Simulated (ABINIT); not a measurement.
Related calculations, starting from MgO (P6_3/mmc).

```
Mg O
1.0
     3.48638    0.00000    0.00000
    -1.74319    3.01929    0.00000
     0.00000    0.00000    4.17804
Mg O
2 2
Direct
  0.66667 0.33333 0.75000
  0.33333 0.66667 0.25000
  0.66667 0.33333 0.25000
  0.33333 0.66667 0.75000
```

The cell and positions are those that the Materials Project relaxed with its own functionals (PBE, PBE+U or r2SCAN), kept fixed. This is not the form that MgO usually takes at ambient conditions.

One G0W0 run on LDA (3×3×4 mesh, 167 bands, screening to 179.6 eV, Godby-Needs plasmon pole) corrected all points of the mesh. The rows give the lowest empty level at some of them and its correction, each set counted from its own valence top. Program: ABINIT 10.8.3.

| k point | LDA level (eV) | correction (eV) |
| --- | --- | --- |
| Γ | 3.366 | 2.333 |
| (0.333, 0.000, 0.000) | 6.116 | 2.599 |
| (0.000, 0.000, 0.500) | 6.364 | 2.568 |
| (0.333, 0.333, 0.500) | 8.008 | 2.650 |

**Question.** Fit the values against the LDA level by a straight line and predict the withheld point, (0.333, 0.333, 0.000) (LDA level = 7.157). How good is the prediction?

Least squares: the means are x = 5.964 and y = 2.537 eV; Σ(x − x̄)(y − ȳ) = 0.783 and Σ(x − x̄)² = 11.11, so the slope is 0.07047.

correction: 2.117 +0.0705 x eV, with an r.m.s. residual of 0.032 eV. It predicts 2.621 eV; the run gave 2.641 eV, a miss of +0.020 eV, 6 % of the range of the series. The prediction is good.

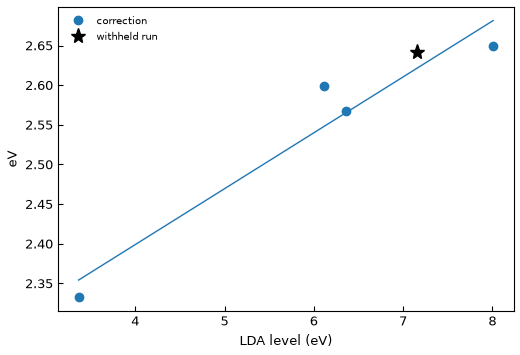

The fit and the withheld run.

A rigid shift has slope zero. Here the lowest empty band is stretched by 7.0 %, and over these points the correction spans 0.32 eV.

Limits: not at the basis limit; coarse k mesh.

Wall times in the study that this comes from, which may hold more runs than are used here (ABINIT, LDA, MgO, 4 atoms, cutoff 38 Ha), all on 4 MPI ranks of Arm Neoverse V2, shared host:

| run | k-mesh | bands | screening cutoff | frequencies | wall time |
| --- | --- | --- | --- | --- | --- |
| SCF | 6×6×6 | – | – | – | 18 s |
| states at fixed density | 3×3×4 | 175 | – | – | 82 s |
| screening | 3×3×4 | 167 | 6.6 Ha | plasmon pole | 37 s |
| G0W0 self-energy | 3×3×4 | 167 | 6.6 Ha | plasmon pole | 4.2 min |

Each time is that of one step. Some steps read the files of earlier runs, which need not all be listed here.

[Paths, hosts, dates, memory and timing lines, banners, echoed tables and standing remarks are left out of the program output.]

[Logs are printed without paths, hosts, clocks, repeated set-up lines and the standing remarks that a program may print on its own settings, such as how far it seeks lower states.]

[Runs of the session that timed out or met a known fault of the program may be left out.]

[Hosts, paths, dates, database ids (printed as entryN), source tags and the programs' standing remarks are cut or masked in the printed files.]

[G0W0 gaps are taken among the corrected bands and points alone; a level outside them can change the order at an edge.]

[Where the unnamed code stands beside ABINIT at settings called matched, ABINIT's density can come from a denser mesh and the files from another edition; pairs whose starting gaps differed by over 0.03 eV were left out, so agreement reads better than it is.]
